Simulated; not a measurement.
# The first electron to leave Pt¹¹⁺

Pt¹¹⁺ stands in [Kr] 4d10 4f14 5s2 5p5. From which sub-shell is an electron easiest to take? Each removal is a run of its own. The parent's configuration is the lowest that an earlier search found at this level.

Program: a radial shooting solver on a logarithmic mesh, Libxc functionals. Level of theory: scalar-relativistic Kohn-Sham, r2SCAN, spin-polarised, spherical densities, finite nucleus; open shells are filled with parallel spins first. These are calculated values, not measurements, unless marked.

4 further runs of the same task are left out: 4 set aside as unsound or not needed.

**1. The system**

| Property | Result |
| --- | --- |
| element | platinum (Z = 78) |
| charge | +11 |
| electrons | 67 |
| configuration | [Kr] 4d10 4f14 5s2 5p5 |
| nuclear rms radius | 5.427 fm |

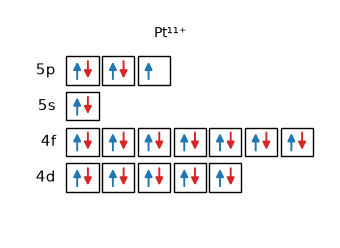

Outer shells as boxes.

In the logs a row gives level, spin channel, occupation and eigenvalue; Etot, Ekin, Encl (electron-nucleus), Eh (Hartree) and Exc are energies, all in hartree; err is the last residual, it the number of iterations.

**2. The parent, Pt¹¹⁺**

The parent was computed earlier with the same settings: E = -18377.360178 hartree. Its outer levels (eV):

| level | occupation | energy (eV) |
| --- | --- | --- |
| 4d up | 5 | -506.66 |
| 4d down | 5 | -506.37 |
| 5s up | 1 | -289.76 |
| 5s down | 1 | -287.69 |
| 4f up | 7 | -265.11 |
| 4f down | 7 | -264.70 |
| 5p up | 3 | -237.99 |
| 5p down | 2 | -235.94 |

**3. Remove 5p: [Kr] 4d10 4f14 5s2 5p4**

The run's settings:

```text
Z 78
configuration [Kr] 4d10 4f14 5s2 5p4
relativity scalar-relativistic
functional r2scan,r2scan
spin polarised
nucleus finite rms 5.427 fm
c 137.035999084
```

The log of the run:

```text
1s      1   1.0000       -2893.11853380
2s      1   1.0000        -516.16358305
2p      1   3.0000        -448.43247368
3s      1   1.0000        -127.91336458
3p      1   3.0000        -108.09623171
3d      1   5.0000         -86.55945053
4s      1   1.0000         -34.09830701
4p      1   3.0000         -27.56267212
4d      1   5.0000         -19.57803198
4f      1   7.0000         -10.69363245
5s      1   1.0000         -11.52915943
5p      1   3.0000          -9.59139690
1s      2   1.0000       -2893.09991425
2s      2   1.0000        -516.15976716
2p      2   3.0000        -448.42098294
3s      2   1.0000        -127.90795809
3p      2   3.0000        -108.08810390
3d      2   5.0000         -86.55003665
4s      2   1.0000         -34.07970086
4p      2   3.0000         -27.54460658
4d      2   5.0000         -19.55612026
4f      2   7.0000         -10.66217657
5s      2   1.0000         -11.35513390
5p      2   1.0000          -9.41968635
Etot -18368.319889853563
Ekin 20482.03593673285
Encl -45091.404462111226
Eh 6587.798908065655
Exc -346.750272540841
err 4.4831138625308915e-06
it 12
```

E − E(parent) = 246.00 eV.

**4. Remove 4f: [Kr] 4d10 4f13 5s2 5p5**

The run's settings:

```text
Z 78
configuration [Kr] 4d10 4f13 5s2 5p5
relativity scalar-relativistic
functional r2scan,r2scan
spin polarised
nucleus finite rms 5.427 fm
c 137.035999084
```

The log of the run:

```text
1s      1   1.0000       -2893.51515949
2s      1   1.0000        -516.63579723
2p      1   3.0000        -448.89553574
3s      1   1.0000        -128.47858941
3p      1   3.0000        -108.65996482
3d      1   5.0000         -87.11526192
4s      1   1.0000         -34.58558044
4p      1   3.0000         -28.02720380
4d      1   5.0000         -20.02160636
4f      1   7.0000         -11.12160643
5s      1   1.0000         -11.67231487
5p      1   3.0000          -9.70317298
1s      2   1.0000       -2893.50559260
2s      2   1.0000        -516.63336301
2p      2   3.0000        -448.88907102
3s      2   1.0000        -128.43797173
3p      2   3.0000        -108.61749342
3d      2   5.0000         -87.08136575
4s      2   1.0000         -34.51400607
4p      2   3.0000         -27.95825870
4d      2   5.0000         -19.95165097
4f      2   6.0000         -11.04587009
5s      2   1.0000         -11.57334453
5p      2   2.0000          -9.61064349
Etot -18366.978194815365
Ekin 20481.50818597187
Encl -45061.45839614293
Eh 6558.865265157751
Exc -345.8932498020545
err 2.102507962126483e-06
it 12
```

E − E(parent) = 282.51 eV.

**5. Remove 5s: [Kr] 4d10 4f14 5s1 5p5**

The run's settings:

```text
Z 78
configuration [Kr] 4d10 4f14 5s1 5p5
relativity scalar-relativistic
functional r2scan,r2scan
spin polarised
nucleus finite rms 5.427 fm
c 137.035999084
```

The log of the run:

```text
1s      1   1.0000       -2893.18948293
2s      1   1.0000        -516.23261441
2p      1   3.0000        -448.49969087
3s      1   1.0000        -127.98231237
3p      1   3.0000        -108.16481136
3d      1   5.0000         -86.62829509
4s      1   1.0000         -34.16789288
4p      1   3.0000         -27.63210917
4d      1   5.0000         -19.64700103
4f      1   7.0000         -10.76022812
5s      1   1.0000         -11.57346737
5p      1   3.0000          -9.62707545
1s      2   1.0000       -2893.17229654
2s      2   1.0000        -516.22659928
2p      2   3.0000        -448.48932314
3s      2   1.0000        -127.97503280
3p      2   3.0000        -108.15574916
3d      2   5.0000         -86.61807029
4s      2   1.0000         -34.14515748
4p      2   3.0000         -27.60901971
4d      2   5.0000         -19.61847377
4f      2   7.0000         -10.72236041
5s      2   0.0000         -11.38213863
5p      2   2.0000          -9.45330319
Etot -18366.389257963896
Ekin 20479.13875717918
Encl -45082.43685579189
Eh 6583.515590039586
Exc -346.6067493907634
err 3.2678624891065816e-06
it 12
```

E − E(parent) = 298.53 eV.

**6. Remove 4d: [Kr] 4d9 4f14 5s2 5p5**

The run's settings:

```text
Z 78
configuration [Kr] 4d9 4f14 5s2 5p5
relativity scalar-relativistic
functional r2scan,r2scan
spin polarised
nucleus finite rms 5.427 fm
c 137.035999084
```

The log of the run:

```text
1s      1   1.0000       -2893.81141596
2s      1   1.0000        -516.89542256
2p      1   3.0000        -449.16412388
3s      1   1.0000        -128.52909770
3p      1   3.0000        -108.71288743
3d      1   5.0000         -87.19828201
4s      1   1.0000         -34.62597709
4p      1   3.0000         -28.06815300
4d      1   5.0000         -20.06234188
4f      1   7.0000         -11.14236811
5s      1   1.0000         -11.68172325
5p      1   3.0000          -9.71042741
1s      2   1.0000       -2893.80156813
2s      2   1.0000        -516.84892014
2p      2   3.0000        -449.12272167
3s      2   1.0000        -128.51842896
3p      2   3.0000        -108.69703009
3d      2   5.0000         -87.16373372
4s      2   1.0000         -34.53696707
4p      2   3.0000         -27.98164474
4d      2   4.0000         -19.97660145
4f      2   7.0000         -11.06769536
5s      2   1.0000         -11.58697771
5p      2   2.0000          -9.62238129
Etot -18358.089048881517
Ekin 20472.225373845813
Encl -45038.76649784729
Eh 6553.9089264199865
Exc -345.45685130002755
err 2.7161244897668256e-06
it 12
```

E − E(parent) = 524.39 eV.

**7. Results**

```csv
case,final configuration,Δ-SCF (eV),−ε of the level emptied (eV)
remove 5p,[Kr] 4d10 4f14 5s2 5p4,246.00,235.94
remove 4f,[Kr] 4d10 4f13 5s2 5p5,282.51,264.70
remove 5s,[Kr] 4d10 4f14 5s1 5p5,298.53,287.69
remove 4d,[Kr] 4d9 4f14 5s2 5p5,524.39,506.37
```

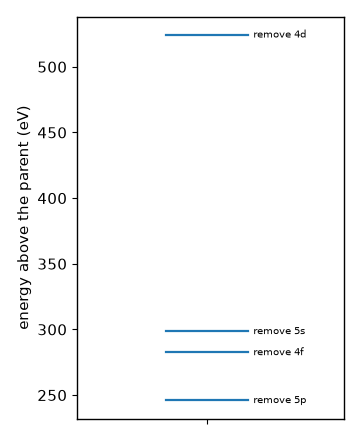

Cost of each removal (blue) and rearrangement (red).

What this shows: Removal from 5p costs least (246.00 eV), ahead of 4f (282.51 eV). 5p is also the highest occupied level of the parent. NIST lists 245 eV (theoretical), between the same two configurations. Open shells are spherical and high-spin; term and fine-structure splittings are not resolved. Spin-orbit splitting is averaged out at the scalar-relativistic level.

Cost: 5 timed runs behind this needed 0.3 to 0.31 s of wall time each (median 0.3 s), on one thread (processor not recorded).
